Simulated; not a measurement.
# Atoms in ScIr₂

ScIr₂, cubic, space group Fd3̄m (No. 227), with a = 7.403 Å. Cell and atoms were relaxed with PBE.

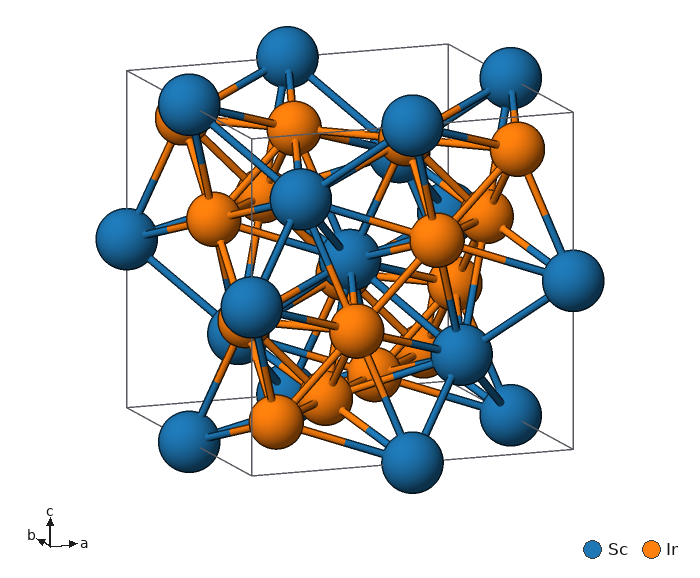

The frame is the conventional cell.

Around each Sc lie twelve Ir and four Sc, twelve at 3.07 Å and four at 3.21 Å. Around each Ir lie six Ir and six Sc, at the corners of a distorted icosahedron, six at 2.62 Å and six at 3.07 Å.

The conventional cell holds 8 formula units in 405.8 Å³, which makes a density of 14.06 g/cm³.

Cost of the run (cell relaxation, PBE, ScIr2, 6 atoms, k-mesh 8×8×8, cutoff 420 eV): 8.5 s of wall time on 4 threads of Intel Xeon Platinum 8375C at 2.90GHz (Ice Lake), shared host.
